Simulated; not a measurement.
# SiNH4 (quartet): correlated methods under varied settings at distance Si1–H5 along a hydrogen transfer = 1.381 Å

What do other methods and options give for SiNH4 (quartet) at this geometry, and how long do they take?

Computed with an electronic-structure code, Gaussian basis. Level: the settings change from run to run.

9 further runs of the same task are left out: 1 for a mislabelled method, 8 that didn't finish.

## Step 1: The system

The geometry derives from fragments relaxed apart (PBE0/def2-TZVP) and kept rigid, so it is no stationary point. A hydrogen atom is moved between rigid fragments.

6 atoms, charge 0, spin multiplicity 4.

Atoms are counted from 1 here; the program's logs count them from 0.

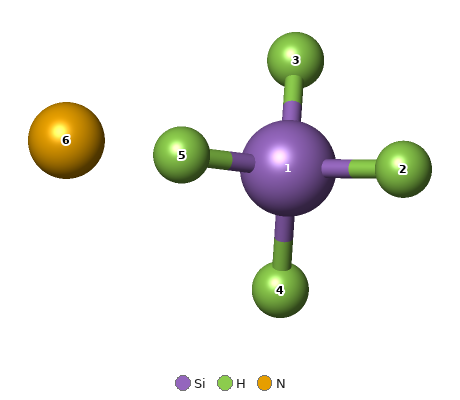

The geometry (silicon purple, hydrogen green, nitrogen amber); atoms are numbered from 1 in the order of the file.

## Step 2: MP2 on ROHF/6-31G*

The input, in.yaml:

```yaml
crystal:
  periodic: [false, false, false]
  atoms:
    - {symbol: Si, position_ang: [-0.870194, 0.000000, 0.000000]}
    - {symbol: H, position_ang: [-1.365066, 1.399708, 0.000000]}
    - {symbol: H, position_ang: [-1.365066, -0.699854, 1.212183]}
    - {symbol: H, position_ang: [-1.365066, -0.699854, -1.212183]}
    - {symbol: H, position_ang: [0.510806, 0.000000, 0.000000]}
    - {symbol: N, position_ang: [2.002806, 0.000000, 0.000000]}
basis:
  gaussian: {orbitals: "6-31G*"}
magnetization: {spin_polarized: false, initial_magnetization: 3}
correlation: {method: mp2, electrons: outside_noble_gas}
accuracy: high
```

On the command line:

```sh
> dft run in.yaml --threads 1 --pin off --events-out ev --progress --plain --max-ram 2393MiB
```

The log of the run:

```text
Functional definition: HF
  name "HF"
  cite "Fock, Z. Phys. 61, 126 (1930) doi:10.1007/BF01340294"
  parent pbe
  exchange = exact_x
  correlation = 0
854 factors; integrals over basis functions are off by at most 3.9e-9 eV
mean field evaluation 1: about -9401.1371 eV, gradient 1.3e1 eV
mean field evaluation 2: about -9401.1713 eV, gradient 1.3e1 eV
mean field evaluation 4: about -9402.9504 eV, gradient 2.2e0 eV
mean field evaluation 8: about -9403.0054 eV, gradient 2.0e-1 eV
mean field evaluation 16: about -9403.0058 eV, gradient 2.4e-8 eV
mean field -9403.00580675 eV, -345.5540898119 hartree, gradient 2.5e-8 eV, S^2 3.750000; 0 other end points of the search recorded, 0 dependent functions left out
6 core orbitals not correlated: weight in the atoms' cores, before any rotation towards them, 1.000 or more for the frozen orbitals, at most 0.000 for the correlated occupied ones
reference -9403.00580675 eV, -345.5540898119 hartree; 8, 5 occupied and 28, 31 virtual orbitals, 854 factors
second order -4.42663716 eV of doubles, -0.08277773 eV of singles
Total energy: -9407.51522164 eV, -345.7198077525 hartree
```

Wall time 0.48 s (1 thread of Arm Neoverse V2, shared host).

## Step 3: NEVPT2(5,8)/STO-3G

in.yaml, as its differences from that of step 2:

```diff
@@ -10,5 +10,4 @@
 basis:
-  gaussian: {orbitals: "6-31G*"}
+  gaussian: {orbitals: STO-3G}
 magnetization: {spin_polarized: false, initial_magnetization: 3}
-correlation: {method: mp2, electrons: outside_noble_gas}
-accuracy: high
+correlation: {method: sc_nevpt2, electrons: outside_noble_gas, active_space: {window: {electrons: 5, orbitals: 8}}}
```

Same command.

The log of the run:

```text
Functional definition: HF
  name "HF"
  cite "Fock, Z. Phys. 61, 126 (1930) doi:10.1007/BF01340294"
  parent pbe
  exchange = exact_x
  correlation = 0
208 factors; integrals over basis functions are off by at most 3.4e-5 eV
mean field evaluation 1: about -9293.6293 eV, gradient 9.4e0 eV
mean field evaluation 2: about -9293.6802 eV, gradient 9.4e0 eV
mean field evaluation 4: about -9294.9155 eV, gradient 8.3e-1 eV
mean field evaluation 8: about -9294.9217 eV, gradient 1.2e-4 eV
mean field -9294.92173401 eV, -341.5820734007 hartree, gradient 1.1e-6 eV, S^2 3.750000; 0 other end points of the search recorded, 0 dependent functions left out
reference -9294.92173401 eV, -341.5820734007 hartree; 14, 11 occupied and 4, 7 virtual orbitals, 208 factors
state -9295.37734579 eV, -341.5988168248 hartree
state -9295.37734579 eV, -341.5988168248 hartree; corrected -9296.21375938 eV, -341.6295544571 hartree
Total energy: -9296.21375938 eV, -341.6295544571 hartree
```

Run time: 1.3 s. Hardware: 1 thread of Arm Neoverse V2, shared host.

From the report: 560 determinants; active occupations 1.97, 1.00, 1.00, 1.00, 0.03, 0.00, 0.00, 0.00.

## Step 4: CISDTQ/STO-3G

in.yaml, as its differences from that of step 3:

```diff
@@ -12,2 +12,2 @@
 magnetization: {spin_polarized: false, initial_magnetization: 3}
-correlation: {method: sc_nevpt2, electrons: outside_noble_gas, active_space: {window: {electrons: 5, orbitals: 8}}}
+correlation: {active_space: {ras: {orbitals: [5, 3, 4], electrons: 13, max_holes: 4, max_particles: 4}, fixed_orbitals: true}}
```

Launched as before.

The log of the run:

```text
Functional definition: HF
  name "HF"
  cite "Fock, Z. Phys. 61, 126 (1930) doi:10.1007/BF01340294"
  parent pbe
  exchange = exact_x
  correlation = 0
208 factors; integrals over basis functions are off by at most 3.4e-5 eV
mean field evaluation 1: about -9293.6293 eV, gradient 9.4e0 eV
mean field evaluation 2: about -9293.6802 eV, gradient 9.4e0 eV
mean field evaluation 4: about -9294.9155 eV, gradient 8.3e-1 eV
mean field evaluation 8: about -9294.9217 eV, gradient 1.2e-4 eV
mean field -9294.92173401 eV, -341.5820734007 hartree, gradient 1.1e-6 eV, S^2 3.750000; 0 other end points of the search recorded, 0 dependent functions left out
reference -9294.92173401 eV, -341.5820734007 hartree; 14, 11 occupied and 4, 7 virtual orbitals, 208 factors
state -9296.90601657 eV, -341.6549944396 hartree
Total energy: -9296.90601657 eV, -341.6549944396 hartree
```

Run time: 1.6 s. Hardware: 1 thread of Arm Neoverse V2, shared host.

From the report: 72,646 determinants.

## Step 5: CCSDT(Q) on ROHF/STO-3G

in.yaml, as its differences from that of step 4:

```diff
@@ -12,2 +12,5 @@
 magnetization: {spin_polarized: false, initial_magnetization: 3}
-correlation: {active_space: {ras: {orbitals: [5, 3, 4], electrons: 13, max_holes: 4, max_particles: 4}, fixed_orbitals: true}}
+correlation: {method: ccsdt_q, electrons: outside_noble_gas}
+accuracy: high
+scf: {omitted_lower_state_checks: [cluster_reference]}
+output: {forces: true}
```

The command is unchanged.

The log of the run:

```text
Functional definition: HF
  name "HF"
  cite "Fock, Z. Phys. 61, 126 (1930) doi:10.1007/BF01340294"
  parent pbe
  exchange = exact_x
  correlation = 0
these checks for a lower state are left out or cut short: cluster_reference
302 factors; integrals over basis functions are off by at most 1.6e-8 eV
mean field evaluation 1: about -9293.6405 eV, gradient 9.5e0 eV
mean field evaluation 2: about -9293.6802 eV, gradient 9.4e0 eV
mean field evaluation 4: about -9294.9157 eV, gradient 8.3e-1 eV
mean field evaluation 8: about -9294.9219 eV, gradient 1.1e-4 eV
mean field -9294.92186048 eV, -341.5820780485 hartree, gradient 2.7e-8 eV, S^2 3.750000; 0 other end points of the search recorded, 0 dependent functions left out
6 core orbitals not correlated: weight in the atoms' cores, before any rotation towards them, 1.000 or more for the frozen orbitals, at most 0.000 for the correlated occupied ones
reference -9294.92186048 eV, -341.5820780485 hartree; 8, 5 occupied and 4, 7 virtual orbitals, 302 factors
second order -1.28302297 eV of doubles, -0.02791037 eV of singles
cycle   1  -1.73246463 eV  change   -4.2e-1 eV  update   5.3e-2
cycle   2  -1.97410997 eV  change   -2.4e-1 eV  update   2.1e-2
cycle   3  -1.98315922 eV  change   -9.0e-3 eV  update   4.3e-3
cycle   4  -1.98563200 eV  change   -2.5e-3 eV  update   1.5e-3
cycle   5  -1.98516040 eV  change    4.7e-4 eV  update   5.1e-4
cycle   6  -1.98499932 eV  change    1.6e-4 eV  update   1.9e-4
cycle   7  -1.98508915 eV  change   -9.0e-5 eV  update   7.2e-5
cycle   8  -1.98511067 eV  change   -2.2e-5 eV  update   3.1e-5
cycle   9  -1.98510321 eV  change    7.5e-6 eV  update   1.5e-5
cycle  10  -1.98510512 eV  change   -1.9e-6 eV  update   8.9e-6
cycle  11  -1.98510399 eV  change    1.1e-6 eV  update   4.4e-6
cycle  12  -1.98510467 eV  change   -6.8e-7 eV  update   2.5e-6
cycle  13  -1.98510460 eV  change    7.2e-8 eV  update   1.5e-6
cycle  14  -1.98510442 eV  change    1.8e-7 eV  update   6.5e-7
cycle  15  -1.98510437 eV  change    4.5e-8 eV  update   2.2e-7
cycle  16  -1.98510433 eV  change    4.2e-8 eV  update   9.9e-8
cycle  17  -1.98510434 eV  change   -1.1e-8 eV  update   3.5e-8
cycle  18  -1.98510434 eV  change  -7.1e-10 eV  update   1.4e-8
cycle  19  -1.98510402 eV  change    3.3e-7 eV  update   6.0e-8
cycle  20  -1.98510386 eV  change    1.5e-7 eV  update   2.3e-8
cycle  21  -1.98510383 eV  change    2.6e-8 eV  update   5.4e-9
cycle  22  -1.98510383 eV  change   5.8e-10 eV  update   2.2e-9
cycle  23  -1.98510383 eV  change  -5.4e-10 eV  update   1.4e-9
perturbative correction -0.00029027 eV, -0.0000106672 hartree
the calculation of the forces begins
mean field evaluation 16: about -9294.9219 eV, gradient 2.7e-8 eV
Total energy: -9296.90725459 eV, -341.6550399361 hartree
Atom 0 at    -0.870194     0.000000     0.000000 Å, force    -4.159913    -0.000004    -0.000000 eV/Å
Atom 1 at    -1.365066     1.399708     0.000000 Å, force     0.210540    -0.857024    -0.000000 eV/Å
Atom 2 at    -1.365066    -0.699854     1.212183 Å, force     0.210542     0.428514    -0.742209 eV/Å
Atom 3 at    -1.365066    -0.699854    -1.212183 Å, force     0.210542     0.428514     0.742209 eV/Å
Atom 4 at     0.510806     0.000000     0.000000 Å, force    -0.031475     0.000000    -0.000000 eV/Å
Atom 5 at     2.002806     0.000000     0.000000 Å, force     3.559765     0.000000     0.000000 eV/Å
Dipole moment:     0.047708    -0.000000     0.000000 e Å
Checks for a lower state left out: cluster_reference
```

It took 9 s on 1 thread of Arm Neoverse V2, shared host; peak memory 0.25 GiB.

From the report: correlation -1.9854 eV; T1 0.010; largest double amplitude 0.07.

## Step 6: All runs side by side

```csv
level,correlated,functions,energy (eV),time
MP2 on ROHF/6-31G*,outside noble gas,42,-9407.5152,0.48 s
"NEVPT2(5,8)/STO-3G",outside noble gas,18,-9296.2138,1.3 s
CISDTQ/STO-3G,outside noble gas,18,-9296.9060,1.6 s
CCSDT(Q) on ROHF/STO-3G,outside noble gas,18,-9296.9073,9 s
```

## Step 7: What came out

```
quantity                         value
    runs                             4
quickest    MP2 on ROHF/6-31G*, 0.48 s
 slowest  CCSDT(Q) on ROHF/STO-3G, 9 s
```

In words: Total energies in different bases, with other cores or another treatment of relativity can't be set against each other. CCSDT(Q) on ROHF/STO-3G took 19 times as long as MP2 on ROHF/6-31G*; the jobs differ in more than the method.
